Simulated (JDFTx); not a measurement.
## NaCl: 7 runs along one coordinate

System: NaCl (2 atoms in the cell).
Method: Kohn-Sham DFT of a periodic cell, PBEsol, PseudoDojo-SR-PBEsol-0.4.1-standard, no spin polarisation (JDFTx 1.7.0 (patched build)).

The 7 runs differ only in the geometry, by an even scaling of the cell at fixed fractional positions. The structure derives from a Materials Project entry.

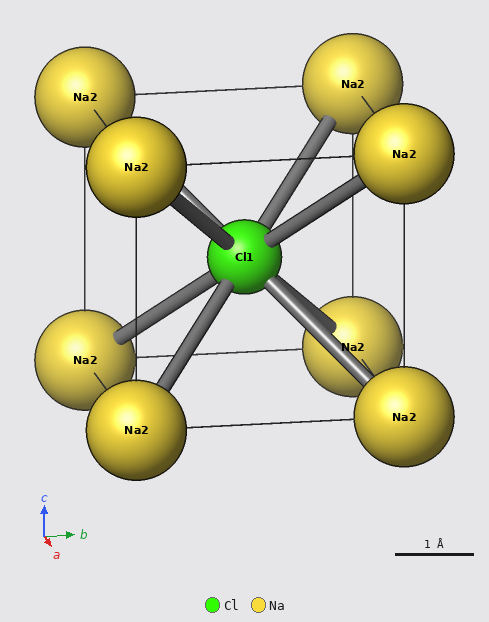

Figure 1. The structure of run 4 (ball-and-stick view of the cell of the calculation, seen slightly off an axis; atoms are numbered from 1 in the order of the input). An atom can appear more than once, as a periodic image.

**Input of run 4**
```
lattice Cubic 6.6181799364
coords-type Lattice
ion Cl     0.5000000000     0.5000000000     0.5000000000 1
ion Na     0.0000000000     0.0000000000     0.0000000000 1

ion-species pseudo/Cl.upf
ion-species pseudo/Na.upf
elec-cutoff 44 352
elec-ex-corr gga-PBEsol
kpoint-folding 8 8 8
elec-smearing Fermi 0.0018374661
elec-n-bands 14
electronic-SCF nIterations 100 energyDiffThreshold 1e-09
electronic-minimize nIterations 30 energyDiffThreshold 1e-7
forces-output-coords Cartesian

dump-name run.$VAR
dump End Ecomponents EigStats BandEigs Kpoints Forces Stress ElecDensity Dtot KEdensity
```

Command:
```bash
jdftx -c 1 -i NaCl.in -o NaCl.out
```

Run 3 has the same physical settings and fractional positions; its lattice vectors (Å) are:
```
   3.478685    0.000000    0.000000
   0.000000    3.478685    0.000000
   0.000000    0.000000    3.478685
```

**Results, with one run withheld**

| run | volume per atom (Å³) | free energy per atom, from the lowest run given (meV) | pressure (GPa) | gap on the mesh (eV) |
| --- | --- | --- | --- | --- |
| 1 | 20.189 | 0.31 | 0.43 | 4.05 |
| 2 | 20.619 | 0.00 | −0.19 | 3.97 |
| 3 | 21.048 | ? | ? | ? |
| 4 | 21.478 | 3.86 | −1.22 | 3.84 |
| 5 | 21.907 | 7.72 | −1.65 | 3.78 |
| 6 | 22.337 | 12.65 | −2.03 | 3.72 |
| 7 | 22.766 | 18.54 | −2.37 | 3.67 |

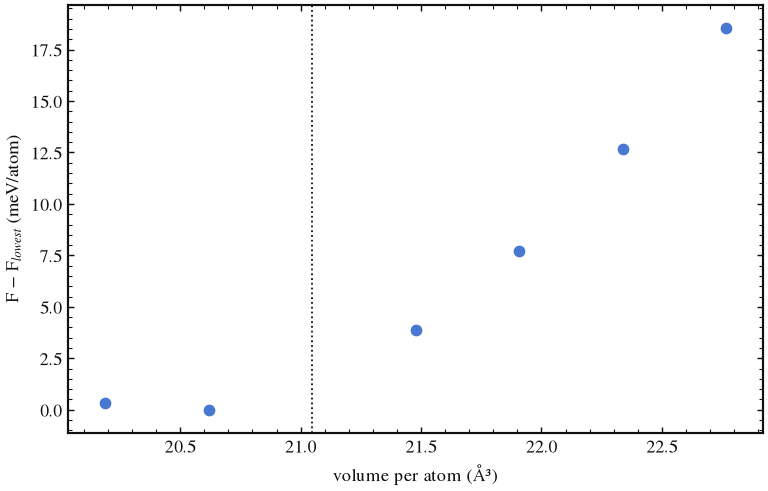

Figure 2. Free energy per atom of the runs given; the dotted line marks run 3.

Fit the runs given and predict run 3.

A cubic polynomial in V^(−2/3) (the Birch–Murnaghan form), fitted to the 6 runs given, misses them by at most 0.01 meV per atom. With x = V^(−2/3) − 0.12926 Å⁻², it reads F = 4.1773 − 1962.9 x + 2.2329e+05 x² + 6.6049e+05 x³ (meV per atom). At run 3 it gives 1.24 meV per atom, and the run itself gives 1.24. The slope of the fit gives a pressure −dF/dV of −0.73 GPa there, and the run prints −0.73 GPa. The fit has its minimum at 20.484 Å³ per atom, where V d²F/dV² gives 28.8 GPa: the bulk modulus at this level, since symmetry fixes the shape and the positions. The gap on the mesh goes, without turning, from 4.05 eV in run 1 to 3.67 eV in run 7; run 3 has 3.91 eV. These are gaps of this functional on this mesh, which can miss the band edges; they aren't the measured gap.

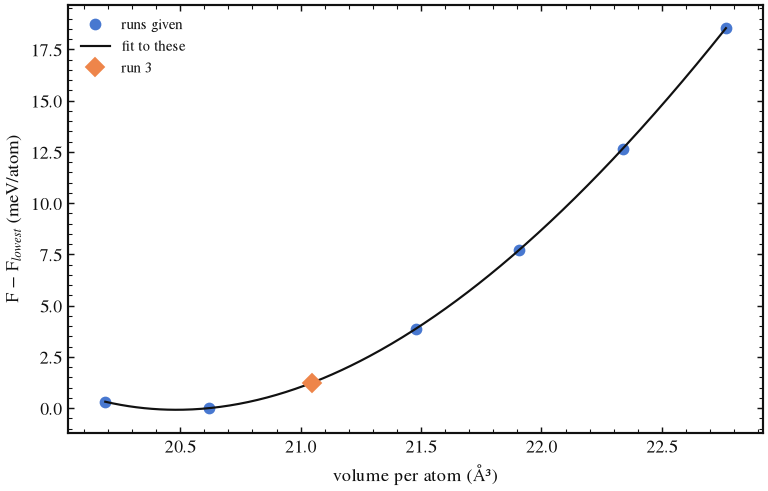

Figure 3. The fit and the withheld run.

**Some lines of the output (run 3)**
```
[...]
unit cell volume = 284.081
     Etot =      -60.7776097174535934
        F =      -60.7776097174535934
	HOMO-LUMO gap: +0.143511
	Optical gap  : +0.162496 at state 0 ( [ +0.000000 +0.000000 +0.000000 ] spin 0 )
```

Time and hardware: 7 timed runs behind this (PBEsol equation of state; inputs of 2 atoms) took 31 to 54 s of wall time each (median 36 s), on one thread of Intel Xeon 6975P-C (Granite Rapids). The hosts were shared with other jobs.
